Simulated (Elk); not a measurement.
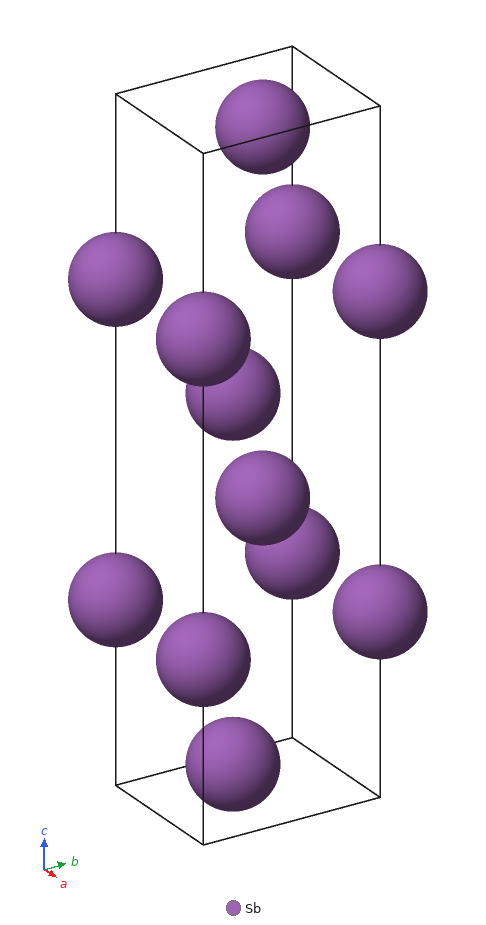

An orthographic spheres-only view of the structure, from a general direction. Thin lines show the conventional unit cell, with boundary atoms drawn in all their periodic places. Cell: a = 4.354 Å, b = 4.354 Å, c = 11.490 Å, α = 90.00°, β = 90.00°, γ = 120.00°.

The element is antimony. The lattice is rhombohedral (trigonal R) and the space group R-3m (No. 166). This arrangement goes by the name α-arsenic (A7) type. The cell holds six atoms. Each Sb has three Sb in a trigonal pyramidal arrangement at about 2.9 Å.

Provenance: a structure listed in the Materials Project. Earlier steps of the study may have refined or changed the cell and positions. It was the input of a calculation with Elk.

The Elk run behind this (2 atoms in its input) took 83 s (wall time) on one thread of Arm Neoverse N1. The command was `OMP_NUM_THREADS=1 elk`. The host was shared, so the time is rough.
